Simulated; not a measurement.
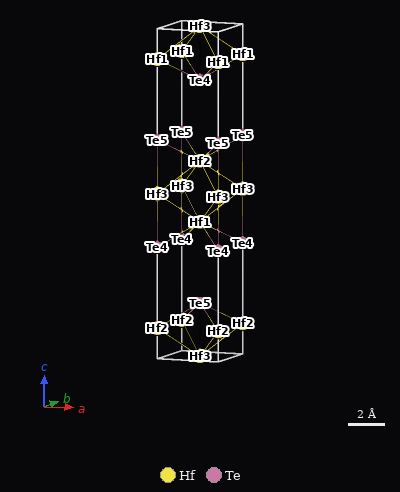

**Figure 1.** The structure as given in the input (ball-and-stick view of the cell 2 times as large as that of the calculation, set on its symmetry axes, seen slightly off an axis; atoms are numbered from 1 in the order of the input). Near neighbours in the crystal (not all of them lie inside the picture): Hf has 4 Hf at 3.13 Å and 4 Te at 2.92 Å; Hf has 8 Hf at 3.13 Å and 2 Te at 3.04 Å; Te has 5 Hf at 2.92 to 3.04 Å.

## Single-point calculation, with input and output: Hf3Te2

- system: Hf3Te2 (5 atoms in the cell)
- method: DFT PBEsol, scalar-relativistic, plane waves, PAW, no spin polarisation

The structure derives from a Materials Project entry. Figures and captions count atoms from 1; the log counts them from 0 in places.

**Input**
```yaml
crystal:
  lattice:
    - [-1.8418262693, 1.8418262693, 9.3584368533]
    - [1.8418262693, -1.8418262693, 9.3584368533]
    - [1.8418262693, 1.8418262693, -9.3584368533]
  atoms:
    - { symbol: Hf, position: [0.9075946, 0.9075946, 0.0] }
    - { symbol: Hf, position: [0.0924054, 0.0924054, 0.0] }
    - { symbol: Hf, position: [0.5, 0.5, 0.0] }
    - { symbol: Te, position: [0.33751677, 0.33751677, 0.0] }
    - { symbol: Te, position: [0.66248323, 0.66248323, 0.0] }
basis:
  ecutwfc: 420
  ecutrho_ratio: 4
kpoints:
  mp_grid: { grid: [12, 12, 12] }
hamiltonian:
  xc: pbesol
scf:
  occupations: { method: gaussian, width: 0.05 }
output:
  forces: true
  stress: true
  eigenvalues: true
```

Command:
```bash
dft run input.yaml --threads 8 --pin off --max-ram 15360MiB --backend cpu --events-out ev --progress --plain --runs-dir out
```

**The program's output**
```
basis.fft_grid_basis auto: the FFT boxes are laid along the combinations [[1, 0, 1], [0, 1, 1], [0, 0, 1]] of the cell's own vectors, 3.684, 3.684 and 9.714 Å long. The dense box has 25×25×72 points. Along the cell's own vectors, as sized, it would have 72×72×72, 8.29 times as many. Of the 16 symmetry operations that the crystal satisfies within crystal.symmetry.tolerance (time reversal apart; of a slab, those that keep its plane) the dense box along the cell's own vectors carries 16, and the one as laid loses 12 of those. basis.fft_grid_basis: typed keeps the cell's own vectors: state it where this run's energies or levels are differenced outside the engine with another run's, or held beside a run that keeps those vectors.
Engine: dft, x86_64-unknown-linux-gnu
Pseudopotentials: kind: paw
Pseudopotential: Hf, paw, valence charge 26, recommended cutoff 420 eV (normal), Hf.paw
Pseudopotential: Te, paw, valence charge 16, recommended cutoff 420 eV (normal), Te.paw
Functional definition: PBEsol
  exchange = pbesol_x
  correlation = pbesol_c
Crystal: 5 atoms, lattice volume = 126.987 Å³
Basis set: ecut = 420 eV, 2499 PW (Γ), FFT grids on a1+a3, a2+a3, a3, exchange–correlation on 50×50×144 points (8 copies of the dense FFT grid, shifted against one another)
Bands: 66, of which v1, the nominal top of the filled ones, is band 55 counted from 1 (54 counted from 0)
Symmetry: 16 space group operations
Space group: I4/mmm (ITA 139), of the structure as read, at distance tolerance 5.0e-5 Å
k-points: 163 of 1728
Non-local potential: Hf, projectors of the file, l = 0: 3, l = 1: 2, l = 2: 2, l = 3: 3
Non-local potential: Te, projectors of the file, l = 0: 2, l = 1: 2, l = 2: 2, l = 3: 2
PAW form: soft (Blöchl's): semilocal exchange-correlation on the pseudo side does not see the compensation charge
PAW frozen core: Hf, regenerated for the run's functional, and the local potential with it (the file was generated under x = pbe(κ = 0.804, μ = 0.2195149727645171), c = pbe(β = 0.06672455060314922))
PAW frozen core: Te, regenerated for the run's functional, and the local potential with it (the file was generated under x = pbe(κ = 0.804, μ = 0.2195149727645171), c = pbe(β = 0.06672455060314922))
PAW one-centre angular grid: Hf, 590 points (default); XC on 64 Gauss nodes
PAW one-centre angular grid: Te, 590 points (default); XC on 64 Gauss nodes
Initial density: superposition of atomic densities (neutral atoms: chi_scale 0, normalization atom), corrected by the library's trained network
Initial wavefunctions: pseudopotential atomic-orbital guess
Functional: x = pbesol(κ = 0.804, μ = 0.12345679012345678), c = pbesol(β = 0.046)
SCF iter   1: F=—  HF=-60600.249071 eV  |F-HF|=—  |Δ(HF+E_count)|=         —  Δρ=5.06e-3  dr2=1.96e-1  ethr=1.77e-3  ⟨swp⟩=6.0  Hψ=35518  notcnv=0  defer=39
preconditioner: auto → LDOS  [metal: Δε(μ)=0.002 eV  Ē_g=16.468 eV  σ=0.050 eV  W_gap=0.02  n_scr=42 (ndim 8)  ℏωp=30.2 eV  f_vac=0.073  D(μ)=1.63/eV (n_scr^D=4)  β→1.0]
SCF iter   2: F=—  HF=-60600.254274 eV  |F-HF|=—  |Δ(HF+E_count)|=   5.20e-3  Δρ=4.16e-3  dr2=2.41e-1  ethr=1.78e-4  ⟨swp⟩=3.0  Hψ=15976  notcnv=0  defer=599
SCF iter   3: F=—  HF=-60600.225793 eV  |F-HF|=—  |Δ(HF+E_count)|=   2.85e-2  Δρ=7.99e-4  dr2=3.08e-3  ethr=1.78e-4  ⟨swp⟩=2.6  Hψ=13047  notcnv=0  defer=599
SCF iter   4: F=—  HF=-60600.225431 eV  |F-HF|=—  |Δ(HF+E_count)|=   3.62e-4  Δρ=3.40e-4  dr2=1.46e-4  ethr=2.80e-6  ⟨swp⟩=2.0  Hψ=18787  notcnv=0  defer=589
SCF iter   5: F=—  HF=-60600.225337 eV  |F-HF|=—  |Δ(HF+E_count)|=   9.44e-5  Δρ=8.14e-5  dr2=1.41e-5  ethr=1.33e-7  ⟨swp⟩=2.0  Hψ=18790  notcnv=0  defer=589
SCF iter   6: F=—  HF=-60600.225316 eV  |F-HF|=—  |Δ(HF+E_count)|=   2.15e-5  Δρ=2.87e-5  dr2=6.06e-7  ethr=1.28e-8  ⟨swp⟩=2.0  Hψ=19310  notcnv=0  defer=589
SCF iter   7: F=-60600.225316 eV  HF=-60600.225316 eV  |F-HF|=1.65e-8  |Δ(HF+E_count)|=   5.47e-8  Δρ=1.08e-5  dr2=8.82e-8  ethr=9.09e-11  ⟨swp⟩=10.7  Hψ=47976  notcnv=0
SCF 1 converged in 7 iterations: F = -60600.225316 eV  dr2 = 8.82e-8
  greatest PAW one-centre occupation: 0.998 electrons in one spin orbital (limit 2), on the Te atom at site 4 (counted from 0), in its partial waves of l = 2
```

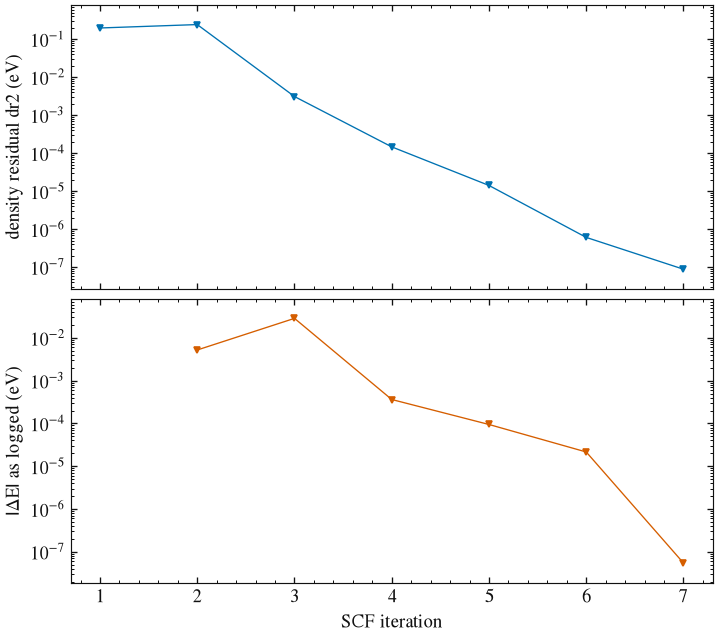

**Figure 2.** Convergence of the self-consistent field: density residual dr2 and size of the energy change against the SCF iteration. The residual falls almost steadily, with no more than small rises.

```
SCF converged after 7 iterations
Free energy (F): -60600.225316 eV
Harris-Foulkes:  -60600.225316 eV  (|F-HF|=1.65e-8)
Internal energy: -60600.223191 eV  (E = F + TS)
E sigma→0 (E₀):  -60600.224253 eV
Entropy (-TS):   -0.002125 eV (-0.425 meV/atom)
Fermi energy:    15.295045 eV
--- Per-component energies (eV) ---
  E_band       = -575.050956
  E_kinetic    = 1633.992814
  E_local      = -23969.386326  (includes V_loc(G=0)·N_el)
  E_nonlocal   = -4332.154349
  E_hartree    = 11798.594390
  E_xc         = -1140.201576
  E_vxc        = -1006.939104  (∫ρ·V_xc dr)
  E_paw        = -29589.643597  (= ΣΔE_a)
  E_vpaw       = 3502.237387  (= ΣTr[D̂ρ^β])
  E_aug_tail   = -0.000373  (compensation charges beyond the density's cutoff)
  E_ewald      = -15005.927078
  E_core_change = 4.502905  (= ΣΔE_core)
  E_smearing   = -0.002125  (= −TS)
  E_closure    = 0.000000  (closes the sum)
  Σ components = -60600.225316   (vs F -60600.225316, Δ=0.00e0)
--- Forces (eV/Å), atoms counted from 1 ---
  atom   1  Hf     0.00000000     0.00000000     0.16093026
  atom   2  Hf     0.00000000    -0.00000000    -0.16093026
  atom   3  Hf     0.00000000     0.00000000    -0.00000000
  atom   4  Te     0.00000000    -0.00000000     0.05550904
  atom   5  Te     0.00000000    -0.00000000    -0.05550904
  max |Σ_I F_I| component: 7.63e-17 eV/Å
--- Stress (GPa, compression-positive) ---
       -2.199490       0.000000      -0.000000
        0.000000      -2.199490       0.000000
       -0.000000       0.000000      -2.574324
  P = ⅓ Tr σ = -2.3244 GPa (-23.244 kbar)
--- Band table (eV; the first three rows and the last of 163) ---
  k-point 0: bands = ["-46.7409", "-46.7360", "-46.1996", "-21.6781", "-21.6773", "-21.6690", "-21.6687", "-21.6687", "-21.6687", "-21.6676", "-21.6676", "-21.6622", "-21.6619", "-15.4580", "-15.4243", "-15.4243", "-15.4232", "-15.3688", "-15.3688", "-14.9693", "-14.7092", "-14.7092", "2.4455", "2.8817", "3.2719", "3.2719", "3.2770", "3.2770", "3.2776", "3.2782", "3.2838", "3.2841", "3.2868", "3.2893", "3.2893", "3.2907", "3.2907", "3.3302", "3.7868", "3.8024", "3.8024", "3.8202", "3.8261", "3.8418", "3.8418", "9.1347", "11.5733", "11.8165", "13.1127", "13.6817", "13.6817", "13.9471", "13.9471", "14.3009", "16.5070", "16.5386", "16.5386", "16.9033", "17.3421", "17.3766", "17.5796", "17.8314", "17.8314", "18.7950", "19.0612", "19.9129"]
  k-point 1: bands = ["-46.7403", "-46.7357", "-46.1996", "-21.6776", "-21.6768", "-21.6699", "-21.6696", "-21.6689", "-21.6682", "-21.6678", "-21.6673", "-21.6609", "-21.6606", "-15.4725", "-15.4327", "-15.4316", "-15.4103", "-15.3774", "-15.3747", "-14.9559", "-14.7208", "-14.7124", "2.5612", "2.9697", "3.2714", "3.2721", "3.2766", "3.2767", "3.2774", "3.2778", "3.2831", "3.2848", "3.2875", "3.2890", "3.2897", "3.2903", "3.2941", "3.3447", "3.7889", "3.8016", "3.8020", "3.8211", "3.8258", "3.8416", "3.8418", "9.2985", "11.6022", "11.8026", "12.9237", "12.9955", "13.2727", "13.7312", "13.9145", "14.8595", "16.1487", "16.4280", "16.6041", "16.6874", "17.3810", "17.4536", "17.5911", "18.0862", "18.1720", "18.6334", "19.0908", "20.1706"]
  k-point 2: bands = ["-46.7387", "-46.7347", "-46.1994", "-21.6762", "-21.6754", "-21.6717", "-21.6714", "-21.6697", "-21.6685", "-21.6680", "-21.6674", "-21.6575", "-21.6572", "-15.4844", "-15.4611", "-15.4557", "-15.4057", "-15.3911", "-15.3789", "-14.9344", "-14.7447", "-14.7208", "2.8669", "3.1486", "3.2698", "3.2723", "3.2735", "3.2748", "3.2778", "3.2782", "3.2836", "3.2868", "3.2879", "3.2886", "3.2889", "3.2897", "3.3163", "3.4392", "3.7983", "3.7997", "3.8010", "3.8234", "3.8264", "3.8414", "3.8418", "9.7722", "11.5093", "11.6186", "12.1576", "12.4012", "12.6703", "13.3583", "14.0198", "15.0746", "15.4309", "15.7601", "16.9049", "17.1327", "17.2201", "17.5729", "18.0036", "18.3388", "18.5901", "18.7162", "19.2631", "20.3124"]
  k-point 162: bands = ["-46.7409", "-46.7360", "-46.1996", "-21.6781", "-21.6773", "-21.6689", "-21.6687", "-21.6687", "-21.6687", "-21.6675", "-21.6675", "-21.6622", "-21.6619", "-15.4579", "-15.4243", "-15.4243", "-15.4234", "-15.3688", "-15.3688", "-14.9693", "-14.7092", "-14.7092", "2.5654", "2.7486", "3.2719", "3.2719", "3.2770", "3.2770", "3.2776", "3.2782", "3.2840", "3.2868", "3.2893", "3.2893", "3.2908", "3.2908", "3.2989", "3.3022", "3.7842", "3.8024", "3.8024", "3.8202", "3.8261", "3.8418", "3.8418", "9.9387", "10.1251", "12.3896", "13.1058", "13.6535", "13.6535", "13.9833", "13.9833", "14.3220", "16.5075", "16.5374", "16.5374", "17.3066", "17.3159", "17.3833", "17.5782", "17.7752", "17.7752", "18.1604", "19.2001", "20.2678"]
```

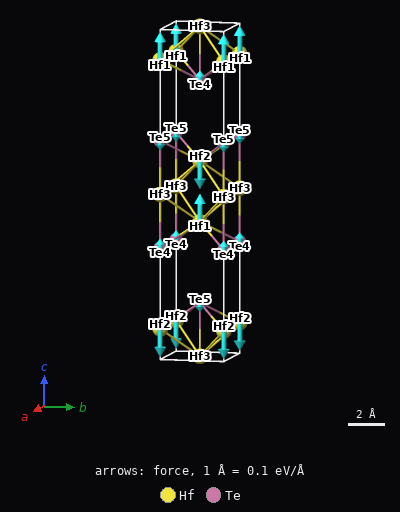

**Figure 3.** Forces on the atoms as teal arrows (ball-and-stick view of the cell 2 times as large as that of the calculation, set on its symmetry axes, seen at an oblique angle; atoms are numbered from 1 in the order of the input). The largest act on Hf1, Hf2 (0.16 eV/Å); Te4, Te5 (0.06 eV/Å). The geometry is not a stationary point of this energy.

**Summary**

```csv
quantity,value
outcome,converged
space group (tolerance 0.01 Å),I4/mmm (139)
electrons treated,110
free energy,−60600.2253 eV
Fermi energy,15.295 eV
gap on the k-point mesh,none (metallic)
pressure,−2.32 GPa
largest force (length of the vector),0.161 eV/Å
hardware,"8 threads of AMD EPYC (Zen 3), 32 GiB of memory available, shared host"
wall time,8.1 s (CPU time 52 s)
peak memory,1.3 GiB
```

**Notes**

Spin–orbit coupling is left out, which matters for Hf.
